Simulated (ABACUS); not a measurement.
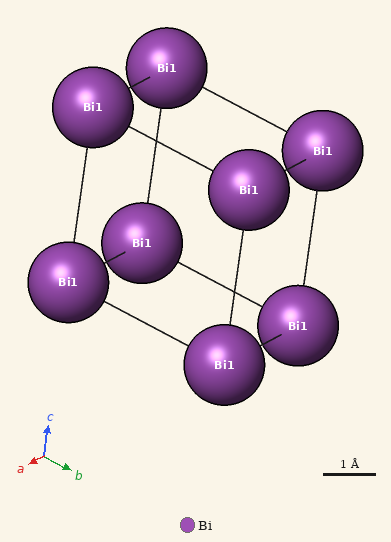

*The structure as given in the input (spheres-only view of the cell of the calculation, seen slightly off an axis; atoms are numbered from 1 in the order of the input).*

# Run report: Bi, band-structure run (part 1 of 2)

The run: band-structure run of Bi (Im-3m, 1 atom in the cell). Method and program: Kohn-Sham DFT of a periodic cell, SCAN, SG15 ONCV 1.2 PBE, no spin polarisation (ABACUS 3.10.1).

The structure derives from a Materials Project entry.

Output:
```
ABACUS v3.10.1

               Atomic-orbital Based Ab-initio Computation at UStc

 ------------------------------------------------------------------------------------

 READING GENERAL INFORMATION
                           global_out_dir = OUT.Bi/
                           global_in_card = INPUT
                               pseudo_dir = ./
                              orbital_dir = ./
                                    DSIZE = 4
                                    GSIZE = 1

 READING UNITCELL INFORMATION
                                    ntype = 1
                  lattice constant (Bohr) = 1.88973
              lattice constant (Angstrom) = 1

 READING ATOM TYPE 1
                               atom label = Bi
                      L=0, number of zeta = 2
                      L=1, number of zeta = 2
                      L=2, number of zeta = 2
             number of atom for this type = 1

                        TOTAL ATOM NUMBER = 1
DIRECT COORDINATES
    atom                   x                   y                   z     mag                  vx                  vy                  vz
taud_Bi1            0.0000000000        0.0000000000        0.0000000000  0.0000        0.0000000000        0.0000000000        0.0000000000

                          Volume (Bohr^3) = 209.987
                             Volume (A^3) = 31.1169

 Lattice vectors: (Cartesian coordinate: in unit of a_0)
             -1.98143            +1.98143            +1.98143
             +1.98143            -1.98143            +1.98143
             +1.98143            +1.98143            -1.98143
 Reciprocal vectors: (Cartesian coordinate: in unit of 2 pi/a_0)
                   +0           +0.252343           +0.252343
            +0.252343                  +0           +0.252343
            +0.252343           +0.252343                  +0
 The esolver type has been set to : ksdft_lcao

                PAO radial cut off (Bohr) = 10

 Read in pseudopotential file is Bi_ONCV_PBE-1.2.upf
                     pseudopotential type = NC
          exchange-correlation functional = PBE
                 nonlocal core correction = 0
                        valence electrons = 15
                                     lmax = 3
                           number of zeta = 0
                     number of projectors = 8
                           L of projector = 0
                           L of projector = 0
                           L of projector = 1
                           L of projector = 1
                           L of projector = 2
                           L of projector = 2
                           L of projector = 3
                           L of projector = 3
 XC functional updated to : scan
          exchange-correlation functional = SCAN
     initial pseudo atomic orbital number = 0

 SETUP THE ELECTRONS NUMBER
            electron number of element Bi = 15
      total electron number of element Bi = 15
            AUTOSET number of electrons:  = 15
                           occupied bands = 8
                                   NLOCAL = 18
                                   NBANDS = 18
                                   NBANDS = 18
                                   NLOCAL = 18

%%%%%%%%%%%%%%%%%%%%%%%%%%%%%%%%%%%%%%%%%%%%%%%%%%%%%%%%%%%%%%%%%%%%%%%%%%%%%%%%%%%%%%%%%%%%%%%%%%%%%%%%%%
 Warning: the number of valence electrons in pseudopotential > 5 for Bi: [Xe] 4f14 5d10 6s2 6p3
 Pseudopotentials with additional electrons can yield (more) accurate outcomes, but may be less efficient.
 If you're confident that your chosen pseudopotential is appropriate, you can safely ignore this warning.
%%%%%%%%%%%%%%%%%%%%%%%%%%%%%%%%%%%%%%%%%%%%%%%%%%%%%%%%%%%%%%%%%%%%%%%%%%%%%%%%%%%%%%%%%%%%%%%%%%%%%%%%%%

 SETUP THE PLANE WAVE BASIS
 energy cutoff for charge/potential (unit:Ry) = 400
            fft grid for charge/potential = [ 45, 45, 45 ]
                        fft grid division = [ 3, 3, 3 ]
        big fft grid for charge/potential = [ 15, 15, 15 ]
                                     nbxx = 900
                                     nrxx = 24300

 SETUP PLANE WAVES FOR CHARGE/POTENTIAL
                    number of plane waves = 28483
                         number of sticks = 1259

 PARALLEL PW FOR CHARGE/POTENTIAL
     PROC   COLUMNS(POT)             PW
        1            315           7122
        2            314           7119
        3            315           7121
        4            315           7121
 --------------- sum -------------------
        4           1259          28483
                            number of |g| = 258
                                  max |g| = 36.1685
                                  min |g| = 0.127354

----------- Double Check Mixing Parameters Begin ------------
mixing_type: broyden
mixing_beta: 0.7
mixing_gg0: 1
mixing_gg0_min: 0.1
mixing_ndim: 8
----------- Double Check Mixing Parameters End ------------

 LATTICE VECTORS: (CARTESIAN COORDINATE: IN UNIT OF A0)
             -1.98143            +1.98143            +1.98143
             +1.98143            -1.98143            +1.98143
             +1.98143            +1.98143            -1.98143
                       right hand lattice = 1
                                   NORM_A = 3.43194
                                   NORM_B = 3.43194
                                   NORM_C = 3.43194
                           ALPHA (DEGREE) = 109.471
                           BETA  (DEGREE) = 109.471
                           GAMMA (DEGREE) = 109.471

 The lattice vectors have been changed (STRU_SIMPLE.cif)

(for optimal symmetric configuration:)
                             BRAVAIS TYPE = 2
                     BRAVAIS LATTICE NAME = 02. Cubic I (body-centered)
                                    ibrav = 2
                                    IBRAV = 2
                                  BRAVAIS = BODY CENTERED CUBIC
                       LATTICE CONSTANT A = 3.96286
Original cell was already a primitive cell.
                        ROTATION MATRICES = 48
              PURE POINT GROUP OPERATIONS = 48
                   SPACE GROUP OPERATIONS = 48
                              POINT GROUP = O_h
               POINT GROUP IN SPACE GROUP = O_h

 SETUP K-POINTS
                                    nspin = 1
                   Input type of k points = Monkhorst-Pack(Gamma)
                                   nkstot = 343
                       right hand lattice = 1
(for reciprocal lattice: )
                             BRAVAIS TYPE = 3
                     BRAVAIS LATTICE NAME = 03. Cubic F (face-centered)
                                    ibrav = 3
                       right hand lattice = 1
(for k-lattice: )
                             BRAVAIS TYPE = 3
                     BRAVAIS LATTICE NAME = 03. Cubic F (face-centered)
                                    ibrav = 3
                       right hand lattice = 1
                        ROTATION MATRICES = 48
                               nkstot_ibz = 20
K-POINTS REDUCTION ACCORDING TO SYMMETRY
     IBZ    DIRECT_X    DIRECT_Y    DIRECT_Z  WEIGHT  ibz2bz
       1  0.00000000  0.00000000  0.00000000  0.0029       0
       2 -0.14285714  0.14285714  0.00000000  0.0350       1
       3 -0.28571429  0.28571429  0.00000000  0.0350       2
       4 -0.42857143  0.42857143  0.00000000  0.0350       3
       5 -0.14285714 -0.14285714  0.28571429  0.0700       8
       6 -0.14285714 -0.28571429  0.42857143  0.1399       9
       7  0.42857143  0.42857143  0.14285714  0.0700      10
       8  0.42857143  0.28571429  0.28571429  0.0700      16
       9 -0.14285714 -0.14285714  0.42857143  0.0233      57
      10  0.42857143  0.28571429  0.14285714  0.0700      58
      11 -0.14285714  0.14285714  0.14285714  0.0175      62
      12  0.28571429  0.28571429  0.28571429  0.0233      65
      13  0.28571429  0.14285714 -0.28571429  0.0700      68
      14 -0.42857143  0.42857143  0.14285714  0.0700      74
      15 -0.42857143  0.28571429  0.28571429  0.0700      75
      16  0.42857143  0.28571429  0.42857143  0.0700      81
      17  0.28571429  0.28571429 -0.28571429  0.0175     117
      18 -0.42857143  0.42857143  0.28571429  0.0700     123
      19  0.42857143  0.42857143  0.42857143  0.0233     130
      20 -0.42857143  0.42857143  0.42857143  0.0175     172

                               nkstot now = 20
[... K-POINTS DIRECT COORDINATES: 20 rows ...]

           k-point number in this process = 20
       minimum distributed K point number = 20
[... stars of the k points ...]

[... K-POINTS CARTESIAN COORDINATES: 20 rows ...]

[... K-POINTS DIRECT COORDINATES: 20 rows ...]

 SETUP PLANE WAVES FOR WAVE FUNCTIONS
     energy cutoff for wavefunc (unit:Ry) = 100
              fft grid for wave functions = [ 45, 45, 45 ]
                    number of plane waves = 5017
                         number of sticks = 399

 PARALLEL PW FOR WAVE FUNCTIONS
     PROC   COLUMNS(POT)             PW
        1            100           1255
        2             99           1254
        3            101           1254
        4             99           1254
 --------------- sum -------------------
        4            399           5017

 SET NONLOCAL PSEUDOPOTENTIAL PROJECTORS
 max number of nonlocal projetors among all species is 8

 -------------------------------------------
 SELF-CONSISTENT
 -------------------------------------------

 SETUP SEARCHING RADIUS FOR PROGRAM TO SEARCH ADJACENT ATOMS
                  longest orb rcut (Bohr) = 8
   longest nonlocal projector rcut (Bohr) = 3.76
                     search radius (Bohr) = 23.5
              searching radius is (Bohr)) = 23.5
         searching radius unit is (Bohr)) = 1.89
                         PeriodicBoundary = 1
                        Radius(unit:lat0) = 12.4
                                   glayer = [ 6, 6, 6 ]
                             glayer_minus = [ 5, 5, 5 ]

Find the coordinate range of the input atom(unit:lat0).
                                  min_tau = [ -29.7, -29.7, -29.7 ]
                                  max_tau = [ 29.7, 29.7, 29.7 ]
                                BoxNumber = [ 11, 11, 11 ]

 SETUP EXTENDED REAL SPACE GRID FOR GRID INTEGRATION
                          real space grid = [ 45, 45, 45 ]
                 big cell numbers in grid = [ 15, 15, 15 ]
             meshcell numbers in big cell = [ 3, 3, 3 ]
                        extended fft grid = [ 23, 23, 23 ]
                dimension of extened grid = [ 62, 62, 62 ]
                            UnitCellTotal = 125
              Atom number in sub-FFT-grid = 1
    Local orbitals number in sub-FFT-grid = 18
                                ParaV.nnr = 12069
                                 init_chg = atomic

 LCAO ALGORITHM --------------- ION=   1  ELEC=   1--------------------------------

 Density error is 0.0189809769759
----------------------------------------------------------
     Energy           Rydberg                 eV
----------------------------------------------------------
 E_KohnSham     -135.2494721155      -1840.1634722631
 E_Harris       -135.1231786183      -1838.4451610800
 E_Fermi        0.8964783619         12.1972138554
----------------------------------------------------------

 LCAO ALGORITHM --------------- ION=   1  ELEC=   2--------------------------------

 Density error is 0.00843925138979
----------------------------------------------------------
     Energy           Rydberg                 eV
----------------------------------------------------------
 E_KohnSham     -135.2962373745      -1840.7997462540
 E_Harris       -135.1216763018      -1838.4247210163
 E_Fermi        0.8982562423         12.2214031596
----------------------------------------------------------

 LCAO ALGORITHM --------------- ION=   1  ELEC=   3--------------------------------

 Density error is 0.00330420762046
----------------------------------------------------------
     Energy           Rydberg                 eV
----------------------------------------------------------
 E_KohnSham     -135.2945914501      -1840.7773523035
 E_Harris       -135.2756995132      -1840.5203143159
 E_Fermi        0.8873091411         12.0724602067
----------------------------------------------------------

 LCAO ALGORITHM --------------- ION=   1  ELEC=   4--------------------------------
```

The command was `OMP_NUM_THREADS=1 mpirun -np 4 abacus > log`.
